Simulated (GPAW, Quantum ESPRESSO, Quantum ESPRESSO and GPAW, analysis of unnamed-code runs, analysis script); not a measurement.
## Do two programs agree on V_O in Li2O (Fm-3m)? (Quantum ESPRESSO and GPAW)

Aim: the levels of V_O in Li2O (Fm-3m) from two independent programs, on the same model: a cell of 81 host atoms with 1 O taken out. One script applies the same correction to both.

Method: two programs on one cell, in Quantum ESPRESSO and GPAW.

### Step 1. Starting point

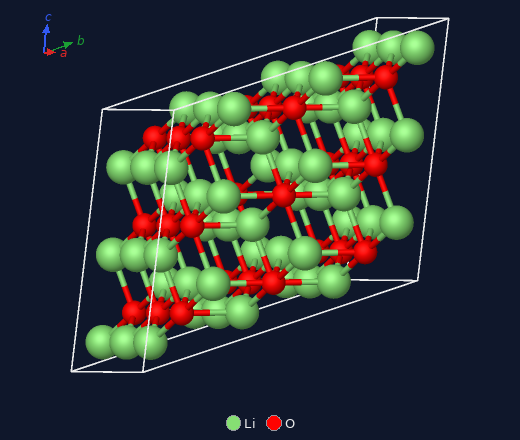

Start, viewed slightly off an axis; lithium green, oxygen red.

The cell holds 80 atoms: 54 Li and 26 O. Its edges and angles: a = 9.719 Å, b = 9.719 Å, c = 9.719 Å, α = 60.0°, β = 60.0°, γ = 60.0°. It derives from Li2O (space group Fm-3m). Nearest the centre at fractional (0.667, 0.333, 0.667): Li31 at 1.98 Å, Li44 at 1.98 Å, Li68 at 1.98 Å, Li34 at 1.98 Å, Li62 at 1.98 Å, Li58 at 1.98 Å, Li40 at 1.98 Å, Li71 at 1.98 Å.

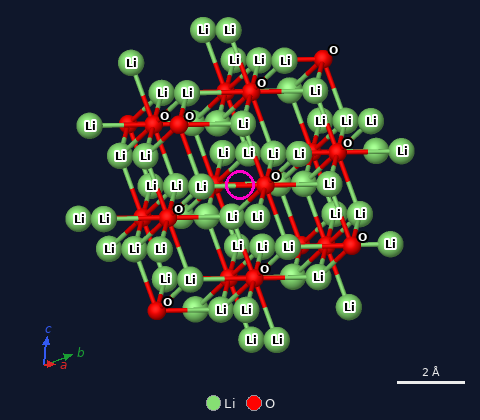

The atoms within 5 Å of the centre. A ring marks the centre wherever it is empty.

Coordinates:

```xyz
80
Lattice="0.0000 6.8726 6.8726 6.8726 0.0000 6.8726 6.8726 6.8726 0.0000" Properties=species:S:1:pos:R:3 pbc="T T T"
Li    3.4363    3.4363    3.4363
Li    1.1454    1.1454    1.1454
O     0.0000    0.0000    0.0000
Li    5.7272    5.7272    3.4363
Li    3.4363    3.4363    1.1454
O     2.2909    2.2909    0.0000
Li    8.0180    8.0180    3.4363
Li    5.7272    5.7272    1.1454
O     4.5817    4.5817    0.0000
Li    5.7272    3.4363    5.7272
Li    3.4363    1.1454    3.4363
O     2.2909    0.0000    2.2909
Li    8.0180    5.7272    5.7272
Li    5.7272    3.4363    3.4363
O     4.5817    2.2909    2.2909
Li   10.3089    8.0180    5.7272
Li    8.0180    5.7272    3.4363
O     6.8726    4.5817    2.2909
Li    8.0180    3.4363    8.0180
Li    5.7272    1.1454    5.7272
O     4.5817    0.0000    4.5817
Li   10.3089    5.7272    8.0180
Li    8.0180    3.4363    5.7272
O     6.8726    2.2909    4.5817
Li   12.5997    8.0180    8.0180
Li   10.3089    5.7272    5.7272
O     9.1634    4.5817    4.5817
Li    3.4363    5.7272    5.7272
Li    1.1454    3.4363    3.4363
O     0.0000    2.2909    2.2909
Li    5.7272    8.0180    5.7272
Li    3.4363    5.7272    3.4363
O     2.2909    4.5817    2.2909
Li    8.0180   10.3089    5.7272
Li    5.7272    8.0180    3.4363
O     4.5817    6.8726    2.2909
Li    5.7272    5.7272    8.0180
Li    3.4363    3.4363    5.7272
O     2.2909    2.2909    4.5817
Li    8.0180    8.0180    8.0180
Li    5.7272    5.7272    5.7272
O     4.5817    4.5817    4.5817
Li   10.3089   10.3089    8.0180
Li    8.0180    8.0180    5.7272
O     6.8726    6.8726    4.5817
Li    8.0180    5.7272   10.3089
Li    5.7272    3.4363    8.0180
O     4.5817    2.2909    6.8726
Li   10.3089    8.0180   10.3089
Li    8.0180    5.7272    8.0180
O     6.8726    4.5817    6.8726
Li   12.5997   10.3089   10.3089
Li   10.3089    8.0180    8.0180
O     9.1634    6.8726    6.8726
Li    3.4363    8.0180    8.0180
Li    1.1454    5.7272    5.7272
O     0.0000    4.5817    4.5817
Li    5.7272   10.3089    8.0180
Li    3.4363    8.0180    5.7272
O     2.2909    6.8726    4.5817
Li    8.0180   12.5997    8.0180
Li    5.7272   10.3089    5.7272
O     4.5817    9.1634    4.5817
Li    5.7272    8.0180   10.3089
Li    3.4363    5.7272    8.0180
O     2.2909    4.5817    6.8726
Li    8.0180   10.3089   10.3089
Li    5.7272    8.0180    8.0180
O     4.5817    6.8726    6.8726
Li   10.3089   12.5997   10.3089
Li    8.0180   10.3089    8.0180
Li    8.0180    8.0180   12.5997
Li    5.7272    5.7272   10.3089
O     4.5817    4.5817    9.1634
Li   10.3089   10.3089   12.5997
Li    8.0180    8.0180   10.3089
O     6.8726    6.8726    9.1634
Li   12.5997   12.5997   12.5997
Li   10.3089   10.3089   10.3089
O     9.1634    9.1634    9.1634
```

The host's dielectric constants go in as inputs: 2.94 for the electrons alone, 7.43 with the ions, from a response run on this crystal (DFPT, PBEsol, ph.x of Quantum ESPRESSO) at that run's own cell.

The cell's shortest repeat is 9.7 Å.

### Step 2. Quantum ESPRESSO: the charge states

Each charge needs its own total energy at its own relaxed structure. The first state starts from small random displacements of the atoms near the defect, and the others from the structure of a charge already relaxed. A uniform background keeps charged cells neutral.

Method: Quantum ESPRESSO plane-wave DFT, PBEsol, GBRV 1.5 PBEsol potentials. One state in full; the table below says how the others differ.

Contents of pw.in:

```
&CONTROL
  calculation = 'relax'
  prefix = 'pwscf'
  outdir = './tmp'
  pseudo_dir = './pseudo'
  tprnfor = .true.
  disk_io = 'low'
  nstep = 70
  forc_conv_thr = 0.00078
  etot_conv_thr = 0.0001
/
&SYSTEM
  ibrav = 0
  nat = 80
  ntyp = 2
  ecutwfc = 40
  ecutrho = 324
  nbnd = 162
  occupations = 'fixed'
  tot_charge = 2
  nosym = .true.
/
&ELECTRONS
  conv_thr = 8d-08
  electron_maxstep = 100
  mixing_beta = 0.5
/
&IONS
  ion_dynamics = 'bfgs'
/
ATOMIC_SPECIES
Li     6.9400 li_pbesol_v1.4.uspp.F.UPF
O     15.9990 o_pbesol_v1.2.uspp.F.UPF
CELL_PARAMETERS angstrom
   0.0000000000    6.8725859232    6.8725859232
   6.8725859232    0.0000000000    6.8725859232
   6.8725859232    6.8725859232    0.0000000000
ATOMIC_POSITIONS crystal
Li     0.2500000000    0.2500000000    0.2500000000
Li     0.0833333333    0.0833333333    0.0833333333
[... 28 atom lines left out ...]
Li     0.5810812640    0.2507230988    0.5889023042
[... 2 atom lines left out ...]
Li     0.5837239652    0.2554778749    0.9153982967
[... 5 atom lines left out ...]
Li     0.5799018582    0.5795164591    0.5873555612
[... 3 atom lines left out ...]
Li     0.4182070366    0.4214438477    0.7488135080
O      0.3394774436    0.3322481299    0.6649136475
[... 12 atom lines left out ...]
Li     0.9115721508    0.2496400089    0.5836141385
[... 3 atom lines left out ...]
Li     0.7441292400    0.0844598424    0.7540956282
O      0.6662095032    0.0020256127    0.6707500701
[... 2 atom lines left out ...]
O      0.6642214522    0.3367671982   -0.0046578880
[... 1 atom line left out ...]
Li     0.7469679171    0.4227631290    0.4141664542
[... 2 atom lines left out ...]
Li     0.7481135813    0.4165285681    0.7558755263
[... 8 atom lines left out ...]
O      0.6626355181    0.6645504011    0.6671610679
K_POINTS crystal
1
0.25 0.25 0.25 1.0
```

Contents of pp_potential.in:

```
&INPUTPP
  prefix = 'pwscf'
  outdir = './tmp'
  filplot = 'potential.dat'
  plot_num = 11
/
&PLOT
  nfile = 1
  filepp(1) = 'potential.dat'
  iflag = 3
  output_format = 6
  fileout = 'potential.cube'
/
```

Command:

```
> OMP_NUM_THREADS=1 mpirun -n 4 pw.x -in pw.in > pw.out
> OMP_NUM_THREADS=1 mpirun -n 4 pp.x -in pp_potential.in > pp_potential.out
```

What it wrote:

```text
[shortened: banners, details of potentials and solvers, and blank lines are left out]
     one sub-group per band group will be used
     scalapack distributed-memory algorithm (size of sub-group:  2*  2 procs)
     bravais-lattice index     =            0
     lattice parameter (alat)  =      18.3668  a.u.
     unit-cell volume          =    4381.1400 (a.u.)^3
     number of atoms/cell      =           80
     number of atomic types    =            2
     number of electrons       =       316.00
     number of Kohn-Sham states=          162
     kinetic-energy cutoff     =      40.0000  Ry
     charge density cutoff     =     324.0000  Ry
     scf convergence threshold =      8.0E-08
     mixing beta               =       0.5000
     number of iterations used =            8  plain     mixing
     energy convergence thresh.=      1.0E-04
     force convergence thresh. =      7.8E-04
     Exchange-correlation= SLA  PW   PSX  PSC
                           (   1   4  10   8   0   0   0)
[...]
total energy              =   -1621.47231787 Ry
     estimated scf accuracy    <          3.7E-09 Ry
     iteration #  6     ecut=    40.00 Ry     beta= 0.50
[...]
k = 0.1768 0.1768 0.1768 ( 18717 PWs)   bands (ev):
   -39.6407 -39.6223 -39.6191 -39.6150 -39.5995 -39.5971 -39.5942 -39.5783
[...]
highest occupied, lowest unoccupied level (ev):     2.7165    5.4142
!    total energy              =   -1621.47231787 Ry
     estimated scf accuracy    <          6.6E-10 Ry
[...]
convergence has been achieved in   6 iterations
     Forces acting on atoms (cartesian axes, Ry/au):
     atom    1 type  1   force =    -0.00005907   -0.00016044    0.00004898
[...]
Total force =     0.003398     Total SCF correction =     0.000036
[...]
bfgs converged in  14 scf cycles and  13 bfgs steps
[...]
End of BFGS Geometry Optimization
     Final energy             =   -1621.4723178720 Ry
[...]
ATOMIC_POSITIONS (crystal)
Li               0.2507225594        0.2492862294        0.2507089883
[...]
JOB DONE.
```

The job ended after 15 min (4 MPI ranks of Arm Neoverse V1, shared host; peak memory 2.1 GiB; 58 min of CPU time).

The runs, on 4 MPI ranks of Arm Neoverse V1, shared host:

| charge | moment held (μB) | k-points | occupations | outcome | force calls | largest force component (eV/Å) | time |
| --- | --- | --- | --- | --- | --- | --- | --- |
| +2 | no spin | one point at (¼, ¼, ¼) | fixed | converged | 14 | 0.017 | 15 min |
| 0 | no spin | one point at (¼, ¼, ¼) | fixed | converged | 14 | 0.017 | 14 min |
| −1 | 1 | one point at (¼, ¼, ¼) | fixed | converged | 13 | 0.020 | 26 min |
| +1 | 1 | one point at (¼, ¼, ¼) | fixed | converged | 10 | 0.019 | 21 min |

### Step 3. GPAW: the charge states

Each charge needs its own total energy at its own relaxed structure. GPAW starts from the structures that Quantum ESPRESSO relaxed in the same cell. A uniform background keeps charged cells neutral.

Method: GPAW plane-wave PAW DFT, PBEsol. One state in full; the table below says how the others differ.

Contents of run.py:

```python
import numpy as np
from ase.io import read, write
from ase.parallel import parprint, world
from gpaw import GPAW, PW
from gpaw import setup_paths
from ase.optimize import BFGS

setup_paths.insert(0, '.')
atoms = read('POSCAR')
calc = GPAW(mode=PW(550),
            xc='PBEsol',
            kpts=[[0.25, 0.25, 0.25]],
            charge=2,
            occupations={'name': 'fermi-dirac', 'width': 0.001},
            nbands=112,
            convergence={'density': 1e-05, 'forces': 0.001},
            maxiter=150,
            symmetry='off',
            txt='gpaw.txt')
atoms.calc = calc
opt = BFGS(atoms, trajectory='relax.traj', logfile='-')
done = opt.run(fmax=0.02, steps=80)
parprint('Converged:', done)
energy = atoms.get_potential_energy()
forces = atoms.get_forces()
parprint(f'Energy: {energy:.6f} eV, largest force {np.linalg.norm(forces, axis=1).max():.4f} eV/A')
calc.write('gs.gpw')
write('final.xyz', atoms)
for s in range(calc.get_number_of_spins()):
    parprint('Levels (eV), spin', s, calc.get_eigenvalues(kpt=0, spin=s)[-16:].round(3))
field = calc.get_electrostatic_potential()
if world.rank == 0:
    np.save('potential.npy', field)
field = calc.get_pseudo_density()
if world.rank == 0:
    np.save('density.npy', field)
```

Contents of POSCAR:

```
Li O  Li O  Li O  Li O  Li O  Li O  Li O  Li O  Li O  Li O  Li O  Li O  Li O  Li O  Li O  Li O  Li O  Li O  Li O  Li O  Li O  Li O  Li O  Li O  Li O  Li O 
 1.0000000000000000
     0.0000000000000000    6.8725859230957198    6.8725859230957198
     6.8725859230957198    0.0000000000000000    6.8725859230957198
     6.8725859230957198    6.8725859230957198    0.0000000000000000
 Li  O   Li  O   Li  O   Li  O   Li  O   Li  O   Li  O   Li  O   Li  O   Li  O   Li  O   Li  O   Li  O   Li  O   Li  O   Li  O   Li  O   Li  O   Li  O   Li  O   Li  O   Li  O   Li  O   Li  O   Li  O   Li  O  
   2   1   2   1   2   1   2   1   2   1   2   1   2   1   2   1   2   1   2   1   2   1   2   1   2   1   2   1   2   1   2   1   2   1   2   1   2   1   2   1   2   1   2   1   2   1   4   1   2   1   2   1
Direct
  0.2507225593637930  0.2492862294399304  0.2507089883142378
  0.0847845236678663  0.0798355918199296  0.0848108928727643
[... 12 atom lines left out ...]
 -0.0018278730554058  0.3333866681696487  0.3352348461192139
[... 15 atom lines left out ...]
  0.5700408167259479  0.2368438300286461  0.5701963602132951
[... 2 atom lines left out ...]
  0.5698994143978920  0.2367892776644448  0.9572130996439937
[... 5 atom lines left out ...]
  0.5697413644259693  0.6236432381074808  0.5698123281598675
[... 3 atom lines left out ...]
  0.3760035749050190  0.4308211918114328  0.7638624045404149
  0.3355131775508217  0.3334554261209227  0.6667407536553853
[... 12 atom lines left out ...]
  0.9561880103002333  0.2366570767142992  0.5700363777846976
[... 3 atom lines left out ...]
  0.7635087574280565  0.0427696040890219  0.7641620058427773
  0.6666783846554885  0.0020463774254053  0.6668485597164844
[... 4 atom lines left out ...]
  0.7636037732280715  0.4308680332358903  0.3757055556893487
  0.6666767349956403  0.3335068131649479  0.3353427887855120
[... 1 atom line left out ...]
  0.7638048329682871  0.4304059109020748  0.7640497588682148
[... 8 atom lines left out ...]
  0.6666990892966138  0.6647832859767058  0.6668104495255721
```

Command:

```
> gpaw-setup -f PBEsol Li O
> OMP_NUM_THREADS=1 mpirun -n 4 gpaw python run.py > stdout
```

What it wrote:

```text
[shortened: banners, details of potentials and solvers, and blank lines are left out]
Input parameters:
  mode=PW(ecut=550.0),
  charge=2,
  convergence={'density': 1e-05, 'forces': 0.001},
  kpts=KPoints(kpts=array([[0.25, 0.25, 0.25]])),
  maxiter=150,
  nbands=112,
  occupations=Occupations(name='fermi-dirac', width=0.001),
  symmetry=Symmetry(point_group=False, time_reversal=False),
  xc=XC(name='PBEsol')
Atoms  # Å, Bohr magnetons
|    | symbol |         x |         y |         z |    initial magnetic moments |
|  0 |     Li |  3.436260 |  3.446131 |  3.436353 | ( 0.0000,  0.0000,  0.0000) |
[...]
Unit cell  # Å
| periodic |        x |        y |        z |  lengths |    angles |
|      yes | 0.000000 | 6.872586 | 6.872586 | 9.719304 | 60.000000 |
|      yes | 6.872586 | 0.000000 | 6.872586 | 9.719304 | 60.000000 |
|      yes | 6.872586 | 6.872586 | 0.000000 | 9.719304 | 60.000000 |
Number of symmetries: 1
[...]
Fermi level: 2.479
[...]
| band index |      eig [eV] | occ [0-2] |
|          0 |       -14.124 |     2.000 |
[...]
Gap: 2.699 eV
[...]
Forces  # eV/Ang
|        x |        y |        z |
| -0.00137 | -0.00428 |  0.00131 |  # Li   0
[...]
SCF iterations
|iter     | |      energy | eigst |  dens |force |
[...]
Converged in 8 steps
[...]
Energy contributions relative to reference atoms: (reference = -63739.077498)
Energy contributions:
  Kinetic:         410.401983
  Coulomb:        -382.917091
  Zero:              3.185898
  External:          0.000000
  Xc:             -423.430273
  Entropy:          -0.000000
[...]
Free energy:    -392.759482
  Extrapolated:   -392.759482
[...]
Fermi level: 2.479
[...]
| band index |      eig [eV] | occ [0-2] |
|          0 |       -14.127 |     2.000 |
[...]
Gap: 2.670 eV
[...]
Forces  # eV/Ang
|        x |        y |        z |
|  0.00067 |  0.00218 | -0.00075 |  # Li   0
[key lines of the parts left out:]
dipole moment: (14.576501, -96.804561, 14.404562)  # |e|*Ang
```

The runs, on 4 MPI ranks of Arm Neoverse V1, shared host:

| charge | moment held (μB) | k-points | occupations | outcome | force calls | largest force component (eV/Å) |
| --- | --- | --- | --- | --- | --- | --- |
| +2 | no spin | one point at (¼, ¼, ¼) | 0.001 eV wide | converged | 3 | 0.010 |
| 0 | no spin | one point at (¼, ¼, ¼) | 0.001 eV wide | converged | 1 | 0.015 |
| −1 | 1 | one point at (¼, ¼, ¼) | 0.001 eV wide | converged | 3 | 0.0092 |
| +1 | 1 | one point at (¼, ¼, ¼) | 0.001 eV wide | converged | 2 | 0.014 |

### Step 4. Corrections

A charged cell interacts with its periodic copies and the background. The energy of a point charge, screened by the host's static dielectric constant, removes the leading part. The potential at far atoms (Gaussian weight of 0.7 Å), less the host's and less the model's, gives a shift, which enters times the charge. Each program has its own host run, band edges and elemental references.

Quantum ESPRESSO, by state, in eV:

| charge | moment (μB) | energy over the host, electrons at the valence top | point-charge term | shift at far sites | its spread | correction |
| --- | --- | --- | --- | --- | --- | --- |
| +2 | 0 | 438.406 | 1.294 | -0.211 | 0.081 | 0.872 |
| 0 | 0 | 443.055 | 0.000 | -0.141 | 0.024 | 0.000 |
| −1 | 1 | 448.258 | 0.323 | -0.056 | 0.026 | 0.379 |
| +1 | 1 | 440.353 | 0.323 | -0.156 | 0.044 | 0.168 |

GPAW, by state, in eV:

| charge | moment (μB) | energy over the host, electrons at the valence top | point-charge term | shift at far sites | its spread | correction |
| --- | --- | --- | --- | --- | --- | --- |
| +2 | 0 | 7.142 | 1.294 | -0.184 | 0.081 | 0.925 |
| 0 | 0 | 11.775 | 0.000 | -0.123 | 0.023 | 0.000 |
| −1 | 1 | 16.979 | 0.323 | -0.038 | 0.025 | 0.361 |
| +1 | 1 | 9.072 | 0.323 | -0.137 | 0.045 | 0.186 |

### Step 5. Side by side

Gap and levels in eV, each from its own valence top; in brackets without the correction:

| program | gap | (+2/+1) | (+1/0) | (0/−1) |
| --- | --- | --- | --- | --- |
| Quantum ESPRESSO | 4.891 | 1.243 (1.948) | 2.535 (2.702) | 5.582 (5.203) |
| GPAW | 4.871 | 1.191 (1.931) | 2.517 (2.703) | 5.565 (5.204) |

Formation energies in eV, Fermi level at the valence top, the exchanged atoms taken from or given to their elements:

| charge | Quantum ESPRESSO | GPAW | difference |
| --- | --- | --- | --- |
| +2 | 2.828 | 2.837 | 0.009 |
| +1 | 4.071 | 4.028 | -0.043 |
| 0 | 6.606 | 6.545 | -0.061 |
| −1 | 12.188 | 12.110 | -0.078 |

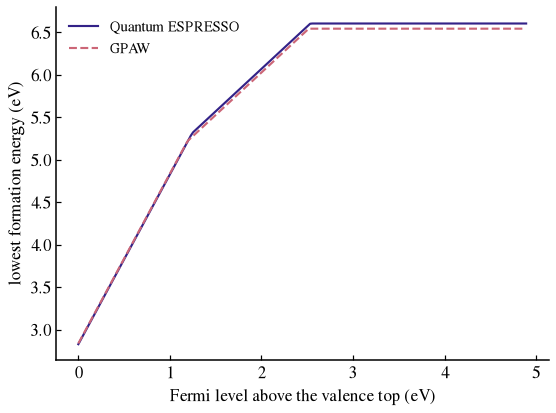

Lowest formation energy against the Fermi level, by program.

### Step 6. Outcome

- difference in the gap: 0.020 eV
- largest difference in a level: 0.052 eV
- largest difference in a formation energy: 0.078 eV

**Reading.** The corrected levels differ by at most 0.052 eV, at (+2/+1), the gaps by 0.020 eV and the formation energies by 0.078 eV. Quantum ESPRESSO gives (+2/+1) at 1.24 and (+1/0) at 2.53 eV above the valence top, in a gap of 4.89 eV (charges −1 to +2 were run). GPAW gives (+2/+1) at 1.19 and (+1/0) at 2.52 eV above the valence top, in a gap of 4.87 eV (charges −1 to +2 were run). From the first structures the second relaxations gained at most 0.001 eV. The remarks that follow take the numbers of Quantum ESPRESSO. Of the steps between neighbouring charges, (0/−1) (5.58 eV) lies outside the gap. Where such a step puts a carrier into a host band, it costs more at these k-points than at the band edge (no band-filling term is applied), and its value means little; where the carrier stays bound, the too small gap or a large relaxation puts the step outside. At charge −1 the highest filled level, taken at these k-points, reaches the height of the host's conduction bottom or passes it, so a bound state there is at best a resonance with the band. The potential shift scatters over the far sites; times the charge that is up to 0.16 eV, a measure of how far the corrections hold. Under Li-rich conditions the lowest formation energy of the charges run is negative for Fermi levels from 0.00 to 1.57 eV. The elemental reference is the O2 molecule, taken at 0 K, with no correction of the binding and no zero-point energy. Core time for the states listed: 5 h with Quantum ESPRESSO, the first from displaced ideal sites and the others chained to it, on shared hosts. Agreement tests the programs, not the model: both share the functional, the cell, the sampling and the correction. Limits: one k-point off the zone centre stands for the whole zone; PBEsol makes the gap too small and tends to spread out bound carriers.

[Logs are printed without paths, hosts, clocks, repeated set-up lines and the standing remarks that a program may print on its own settings, such as how far it seeks lower states.]

[Hosts, paths, dates, database ids (printed as entryN), source tags and the programs' standing remarks are cut or masked in the printed files.]

[Where a table of states has a column of steps, it counts the stored structures, which are thinned; the runs took as many ionic steps or more.]

[For some hosts the program warned that the k-mesh of the response run may be too coarse for force constants and the static dielectric constant; such warnings are not shown here.]

[This study's Quantum ESPRESSO runs used version 7.5.]
